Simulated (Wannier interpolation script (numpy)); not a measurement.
# How Ti₂Ag turns charge current into spin current

Ti₂Ag, tetragonal, space group I4/mmm (No. 139); a = 2.945 Å and c = 11.824 Å. PBE with spin–orbit coupling in Quantum ESPRESSO, Wannier interpolation from 7 × 7 × 7 to 49 × 49 × 49 k-points, with Fermi occupations at 300 K. σ^z_xy is the flow along x of spin along z, driven by a field along y. Values are in (ħ/e) S/cm and double in the other common unit, ħ/2e. Here x lies along a and z along c.

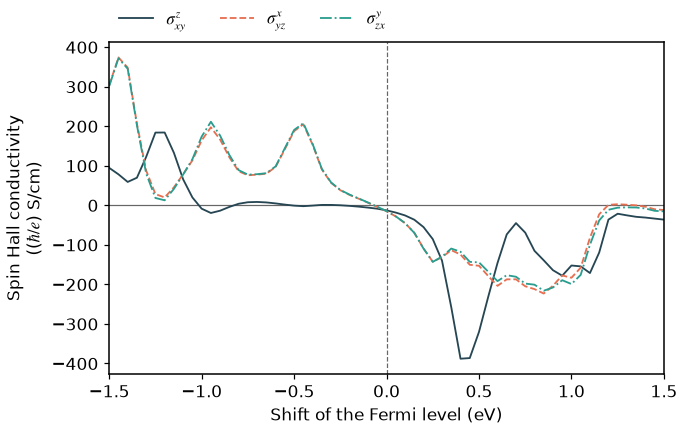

At the Fermi level the component σ^z_xy is −13 (ħ/e) S/cm. A shift by up to 0.1 eV either way takes it anywhere between −26 and −6 (ħ/e) S/cm. σ^z_xy lies farthest from zero at +0.40 eV, with −388 (ħ/e) S/cm. The curve passes so near zero there that another potential could turn the sign. Small kinks in the curve can come from the finite mesh. The other components shown are σ^x_yz = −15 and σ^y_zx = −15 (ħ/e) S/cm at the Fermi level. The bands are held fixed while the Fermi level moves. Only the intrinsic part is computed, which comes from the bands of the perfect crystal; scattering at impurities adds to it in experiment. Whether Ti₂Ag takes this structure at room conditions isn't tested here.

Measured cost of this study's runs, whether or not they are used above (PBE, spin-orbit, Ti2Ag, 3 atoms, cutoff 966 eV), on shared hosts:

| program | run | k-mesh | hardware | wall time |
| --- | --- | --- | --- | --- |
| Quantum ESPRESSO's pw.x | SCF | 10×10×10 | 4 MPI ranks of Arm Neoverse V1 | 10 min |
| Quantum ESPRESSO's pw.x | states at fixed density | 7×7×7 | 4 MPI ranks of Arm Neoverse V1 | 44 min |
| Wannier interpolation script | sums over meshes up to 49×49×49 | 7×7×7 | 4 threads of Arm Neoverse V1 | 82 s |

Each time is that of one step. Some steps read the files of earlier runs, which need not all be listed here.
